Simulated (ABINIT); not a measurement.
Y: positron calculation (part 1 of 2)

System: Y (P6₃/mmc, 4 atoms in the cell).
Method: Kohn-Sham DFT of a periodic cell, PBE, JTH PAW PBE v2.0, no spin polarisation (ABINIT 10.8.3).

The structure derives from a Materials Project entry.

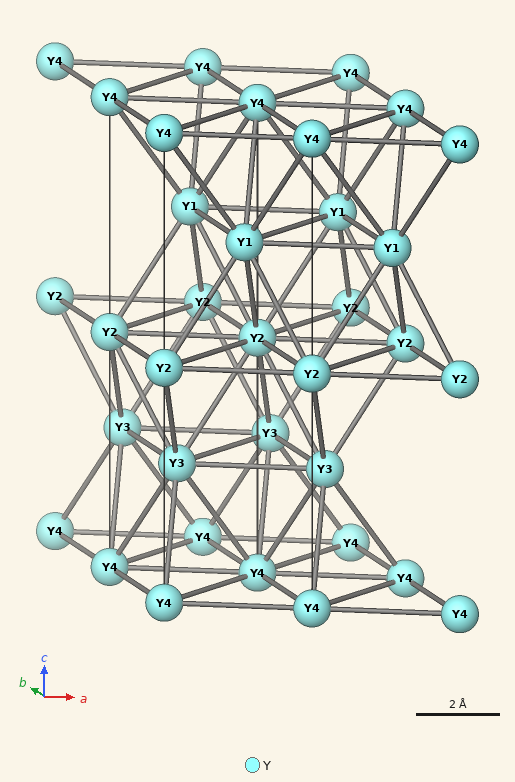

Fig. 1: The structure as given in the input (ball-and-stick view of the cell of the calculation, repeated 2 × 2 × 1, seen slightly off an axis; atoms are numbered from 1 in the order of the input). An atom can appear more than once, as a periodic image. Near neighbours in the periodic cell (some may lie outside the picture): Y has 12 Y at 3.63 to 3.64 Å.

Results in brief:

| quantity | value |
| --- | --- |
| outcome | converged |
| space group (tolerance 0.01 Å) | P6₃/mmc (194) |
| electrons treated | 44 |
| free energy | −4213.5785 eV |
| positron lifetime (one of the program's estimates) | 220.8 ps |
| Fermi energy | 7.211 eV |
| gap on the k-point mesh | none (metallic) |
| pressure | −2.38 GPa |
| largest force (length of the vector) | under 0.001 eV/Å |
| hardware | 1 thread of Intel Xeon (Granite Rapids), 32 GiB of memory available, shared host |

Remarks:

Points of doubt noted for this run: cutoff too low for stress; PAW basis incomplete for positron.

Input:
```
# Datasets
ndtset 2

# Pseudopotentials
pp_dirpath "./"
pseudos "Y.GGA_PBE-JTH.xml"

# Structure
acell 6.8834108218 6.8834108218 22.3821625459
rprim
     1.0000000000     0.0000000000     0.0000000000
    -0.5000000000     0.8660254038     0.0000000000
     0.0000000000     0.0000000000     1.0000000000
ntypat 1
znucl 39
natom 4
typat 1 1 1 1
xred
            2/3            1/3            3/4
            0.0            0.0            1/2
            1/3            2/3            1/4
            0.0            0.0            0.0

# Plane-wave basis
ecut 12.0
pawecutdg 24.0

# Exchange and correlation
ixc 11

# SCF cycle
nstep 80

# Output
iomode 3
prteig 0
prtebands 0
prtwf 0

# Dataset 1: electrons
kptopt1 1
ngkpt1 6 6 2
nshiftk1 1
shiftk1 0.0 0.0 0.0
nband1 27
occopt1 3
tsmear1 0.136 eV
tolvrs1 1.0e-10
prtden1 1

# Dataset 2: positron in the electrons' density
positron2 1
ixcpositron2 11
getden2 1
kptopt2 0
nkpt2 1
kpt2 0.0 0.0 0.0
nband2 1
occopt2 2
occ2 1.0
posocc2 1.0
toldfe2 1.0e-7
nline2 10
nnsclo2 2
optforces2 0
optstress2 0
prtden2 0
```

Run as:
```bash
abinit run.abi > log 2>&1
```

The program's output:
```
.Version 10.8.3 of ABINIT
 DATASET    1 : space group P6_3/m m c (#194); Bravais hP (primitive hexag.)
================================================================================
 Values of the parameters that define the memory need for DATASET  1.
     intxc =       0    ionmov =       0      iscf =      17    lmnmax =      18
     lnmax =       6     mgfft =      72  mpssoang =       3    mqgrid =    4936
     natom =       4  nloc_mem =       2    nspden =       1   nspinor =       1
    nsppol =       1      nsym =      24    n1xccc =       1    ntypat =       1
    occopt =       3   xclevel =       2
       mpw =        1837          nfft =       41472          nkpt =          14
 PAW method is used; the additional fine FFT grid is defined by:
   mgfftf=       100    nfftf =    102400
================================================================================
================================================================================

 DATASET    2 : space group P6_3/m m c (#194); Bravais hP (primitive hexag.)
================================================================================
 Values of the parameters that define the memory need for DATASET  2.
     intxc =       0    ionmov =       0      iscf =      17    lmnmax =      18
     lnmax =       6     mgfft =      72  mpssoang =       3    mqgrid =    4936
     natom =       4  nloc_mem =       2    nspden =       1   nspinor =       1
    nsppol =       1      nsym =      24    n1xccc =       1    ntypat =       1
    occopt =       2   xclevel =       2
       mpw =         936          nfft =       41472          nkpt =           1
 PAW method is used; the additional fine FFT grid is defined by:
   mgfftf=       100    nfftf =    102400
================================================================================
================================================================================

--------------------------------------------------------------------------------
------------- Echo of variables that govern the present computation ------------
--------------------------------------------------------------------------------
 -outvars: echo values of preprocessed input variables --------
            acell      6.8834108218E+00  6.8834108218E+00  2.2382162546E+01 Bohr
              amu      8.89058500E+01
             ecut      1.20000000E+01 Hartree
           getden1          0
           getden2          1
              ixc          11
      ixcpositron1          1
      ixcpositron2         11
           jdtset        1    2
           kptopt1          1
           kptopt2          0
         kptrlatt        6    0    0      0    6    0      0    0    2
          kptrlen1     4.13004649E+01
          kptrlen2     3.00000000E+01
            natom           4
            nband1         27
            nband2          1
           ndtset           2
            ngfft          24      24      72
          ngfftdg          32      32     100
             nkpt1         14
             nkpt2          1
            nline1          4
            nline2         10
           nnsclo1          0
           nnsclo2          2
            nstep          80
             nsym          24
           ntypat           1
           occopt1          3
           occopt2          2
        optforces1          2
        optforces2          0
        optstress1          1
        optstress2          0
        pawecutdg      2.40000000E+01 Hartree
         positron1          0
         positron2          1
           prtden1          1
           prtden2          0
        prtebands           0
           prteig           0
            prtwf           0
            rprim      1.0000000000E+00  0.0000000000E+00  0.0000000000E+00
                      -5.0000000000E-01  8.6602540380E-01  0.0000000000E+00
                       0.0000000000E+00  0.0000000000E+00  1.0000000000E+00
           shiftk1     0.00000000E+00  0.00000000E+00  0.00000000E+00
           shiftk2     5.00000000E-01  5.00000000E-01  5.00000000E-01
          spgroup         194
           toldfe1     0.00000000E+00 Hartree
           toldfe2     1.00000000E-07 Hartree
           tolvrs1     1.00000000E-10
           tolvrs2     0.00000000E+00
           tsmear1     4.99790782E-03 Hartree
           tsmear2     1.00000000E-02 Hartree
            typat      1  1  1  1
           useylm           1
           xangst      1.8212720689E+00  1.0515119192E+00  8.8830977565E+00
                       0.0000000000E+00  0.0000000000E+00  5.9220651710E+00
                      -1.8004645524E-18  2.1030238385E+00  2.9610325855E+00
                       0.0000000000E+00  0.0000000000E+00  0.0000000000E+00
            xcart      3.4417054109E+00  1.9870695455E+00  1.6786621909E+01
                       0.0000000000E+00  0.0000000000E+00  1.1191081273E+01
                      -3.4023849034E-18  3.9741390910E+00  5.5955406365E+00
                       0.0000000000E+00  0.0000000000E+00  0.0000000000E+00
             xred      6.6666666667E-01  3.3333333333E-01  7.5000000000E-01
                       0.0000000000E+00  0.0000000000E+00  5.0000000000E-01
                       3.3333333333E-01  6.6666666667E-01  2.5000000000E-01
                       0.0000000000E+00  0.0000000000E+00  0.0000000000E+00
            znucl       39.00000

================================================================================

 chkinp: Checking input parameters for consistency, jdtset=   1.

 chkinp: Checking input parameters for consistency, jdtset=   2.

================================================================================
== DATASET  1 ==================================================================

--- !DatasetInfo
iteration_state: {dtset: 1, }
dimensions: {natom: 4, nkpt: 14, mband: 27, nsppol: 1, nspinor: 1, nspden: 1, mpw: 1837, }
cutoff_energies: {ecut:  12.0, pawecutdg:  24.0, }
electrons: {nelect:   4.40000000E+01, charge:   0.00000000E+00, occopt:   3.00000000E+00, tsmear:   4.99790782E-03, }
meta: {optdriver: 0, ionmov: 0, optcell: 0, iscf: 17, paral_kgb: 0, }
...

 Exchange-correlation functional for the present dataset will be:
  GGA: Perdew-Burke-Ernzerhof functional - ixc=11
  J.P.Perdew, K.Burke, M.Ernzerhof, PRL 77, 3865 (1996)

 Real(R)+Recip(G) space primitive vectors, cartesian coordinates (Bohr,Bohr^-1):
 R(1)=  6.8834108  0.0000000  0.0000000  G(1)=  0.1452768  0.0838756  0.0000000
 R(2)= -3.4417054  5.9612086  0.0000000  G(2)=  0.0000000  0.1677512  0.0000000
 R(3)=  0.0000000  0.0000000 22.3821625  G(3)=  0.0000000  0.0000000  0.0446784
 Unit cell volume ucvol=  9.1841730E+02 bohr^3
 Angles (23,13,12)=  9.00000000E+01  9.00000000E+01  1.20000000E+02 degrees

 Coarse grid specifications (used for wave-functions):

 getcut: wavevector=  0.0000  0.0000  0.0000  ngfft=  24  24  72
         ecut(hartree)=     12.000   => boxcut(ratio)=   2.06288

 Fine grid specifications (used for densities):

 getcut: wavevector=  0.0000  0.0000  0.0000  ngfft=  32  32 100
         ecut(hartree)=     24.000   => boxcut(ratio)=   2.02594

--- Pseudopotential description ------------------------------------------------
- pspini: atom type   1  psp file is ./Y.GGA_PBE-JTH.xml
 Pseudopotential format is: paw10
 basis_size (lnmax)=  6 (lmn_size= 18), orbitals=   0   0   1   1   2   2
 Spheres core radius: rc_sph= 2.22006614
 Shapefunction is BESSEL type: shapef(r,l)=aa(1,l)*jl(q(1,l)*r)+aa(2,l)*jl(q(2,l)*r)
 Radius for shape functions =  1.86063522
 Compensation charge density is not taken into account in XC energy/potential

   2.65463703E+03                                ecore*ucvol(ha*bohr**3)
--------------------------------------------------------------------------------

================================================================================

--- !BeginCycle
iteration_state: {dtset: 1, }
solver: {iscf: 17, nstep: 80, nline: 4, wfoptalg: 10, }
tolerances: {tolvrs: 1.00E-10, }
...

     iter   Etot(hartree)      deltaE(h)  residm     nres2
 ETOT  1  -154.46678892751    -1.545E+02 1.779E-01 1.047E+00
 ETOT  2  -154.84563997882    -3.789E-01 1.267E-02 2.980E-01
 ETOT  3  -154.84614274612    -5.028E-04 1.200E-03 1.008E-01
 ETOT  4  -154.84615047904    -7.733E-06 9.201E-04 3.791E-03
 ETOT  5  -154.84615300089    -2.522E-06 3.810E-04 8.184E-04
 ETOT  6  -154.84615225220     7.487E-07 4.631E-04 3.932E-06
 ETOT  7  -154.84615294948    -6.973E-07 1.265E-04 3.909E-06
 ETOT  8  -154.84615317619    -2.267E-07 2.117E-04 1.036E-06
 ETOT  9  -154.84615329828    -1.221E-07 9.901E-05 3.765E-08
 ETOT 10  -154.84615337426    -7.598E-08 2.343E-04 6.192E-09
 ETOT 11  -154.84615342992    -5.566E-08 1.152E-04 3.279E-09
 ETOT 12  -154.84615347374    -4.382E-08 2.247E-04 1.275E-09
 ETOT 13  -154.84615350998    -3.624E-08 9.873E-05 2.654E-10
 ETOT 14  -154.84615354076    -3.077E-08 1.638E-04 2.510E-09
 ETOT 15  -154.84615356725    -2.649E-08 6.578E-05 2.623E-09
 ETOT 16  -154.84615359024    -2.299E-08 9.789E-05 2.400E-09
 ETOT 17  -154.84615361033    -2.009E-08 3.718E-05 3.198E-09
 ETOT 18  -154.84615362788    -1.755E-08 5.201E-05 3.087E-09
 ETOT 19  -154.84615364326    -1.538E-08 1.917E-05 2.785E-09
 ETOT 20  -154.84615365674    -1.347E-08 2.598E-05 3.239E-09
 ETOT 21  -154.84615366858    -1.185E-08 9.438E-06 7.039E-09
 ETOT 22  -154.84615367885    -1.027E-08 1.259E-05 3.696E-09
 ETOT 23  -154.84615368786    -9.001E-09 4.540E-06 2.400E-09
 ETOT 24  -154.84615369572    -7.867E-09 8.093E-06 1.825E-09
 ETOT 25  -154.84615370258    -6.856E-09 3.055E-06 9.669E-10
 ETOT 26  -154.84615370855    -5.972E-09 5.784E-06 3.340E-10
 ETOT 27  -154.84615371375    -5.204E-09 2.086E-06 1.891E-11

 At SCF step   27       nres2   =  1.89E-11 < tolvrs=  1.00E-10 =>converged.

 Cartesian components of stress tensor (hartree/bohr^3)
  sigma(1 1)=  7.21955215E-05  sigma(3 2)=  0.00000000E+00
  sigma(2 2)=  7.21955214E-05  sigma(3 1)=  0.00000000E+00
  sigma(3 3)=  9.87046971E-05  sigma(2 1)=  0.00000000E+00

--- !ResultsGS
iteration_state: {dtset: 1, }
comment   : Summary of ground state results
lattice_vectors:
- [  6.8834108,   0.0000000,   0.0000000, ]
- [ -3.4417054,   5.9612086,   0.0000000, ]
- [  0.0000000,   0.0000000,  22.3821625, ]
lattice_lengths: [   6.88341,    6.88341,   22.38216, ]
lattice_angles: [ 90.000,  90.000, 120.000, ] # degrees, (23, 13, 12)
lattice_volume:   9.1841730E+02
convergence: {deltae: -5.204E-09, res2:  1.891E-11, residm:  2.086E-06, diffor: null, }
etotal    :  -1.54846154E+02
entropy   :   0.00000000E+00
fermie    :   2.64989528E-01
cartesian_stress_tensor: # hartree/bohr^3
- [  7.21955215E-05,   0.00000000E+00,   0.00000000E+00, ]
- [  0.00000000E+00,   7.21955214E-05,   0.00000000E+00, ]
- [  0.00000000E+00,   0.00000000E+00,   9.87046971E-05, ]
pressure_GPa:  -2.3840E+00
xred      :
- [  6.6667E-01,   3.3333E-01,   7.5000E-01,  Y]
- [  0.0000E+00,   0.0000E+00,   5.0000E-01,  Y]
- [  3.3333E-01,   6.6667E-01,   2.5000E-01,  Y]
- [  0.0000E+00,   0.0000E+00,   0.0000E+00,  Y]
cartesian_forces: # hartree/bohr
- [ -3.91178922E-29,   1.12923628E-28,  -0.00000000E+00, ]
- [ -0.00000000E+00,  -0.00000000E+00,  -0.00000000E+00, ]
- [  3.91178922E-29,  -1.12923628E-28,  -0.00000000E+00, ]
- [ -0.00000000E+00,  -0.00000000E+00,  -0.00000000E+00, ]
force_length_stats: {min:   0.00000000E+00, max:   1.19507135E-28, mean:   5.97535673E-29, }
...

 Integrated electronic density in atomic spheres:
```
